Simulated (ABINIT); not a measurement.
# Bands of RbCl along high-symmetry lines

RbCl in the cubic space group Fm3̄m, a = 6.579 Å. The bands below were calculated in ABINIT with the PBE functional (a plane-wave cutoff of 680 eV). Dots are the computed points. Zero is the top of the valence band.

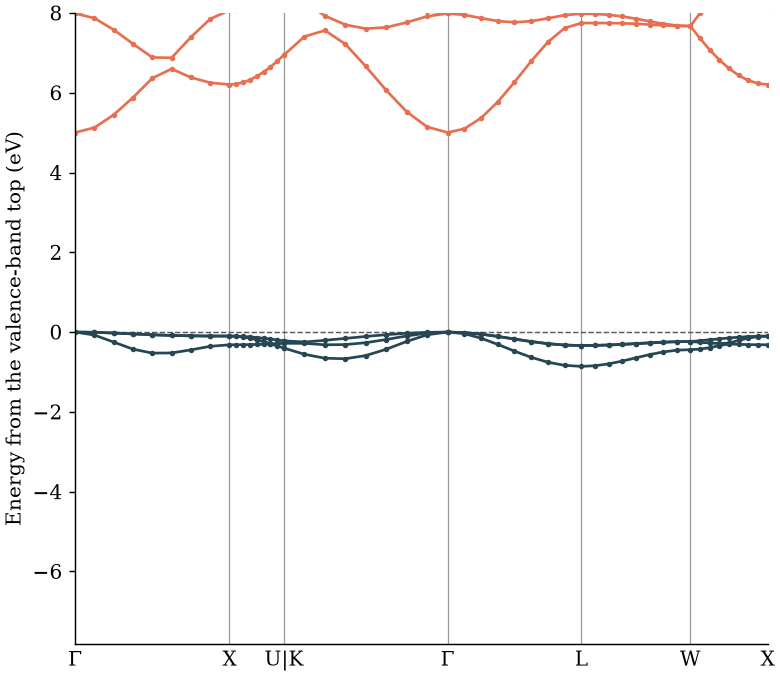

## Read from the plot

1. Where on the path does the valence band peak?
2. Where is the bottom of the conduction band?
3. Is the gap on this path direct, and how large is it?

## Answers

1. At Γ.
2. At Γ.
3. Direct, 5.00 eV.

PBE as a rule gives too small a gap, so the measured one is probably larger.

Wall times in the study that this comes from, which may hold more runs than are used here (ABINIT, PBE, RbCl, 2 atoms, cutoff 25 Ha), all on 4 MPI ranks of Intel Xeon Platinum 8259CL at 2.50GHz (Skylake/Cascade Lake), shared host:

| run | k-mesh | wall time |
| --- | --- | --- |
| SCF | 6×6×6 | 11 s |
| bands | – | 19 s |

Each time is that of one step. Some steps read the files of earlier runs, which need not all be listed here.
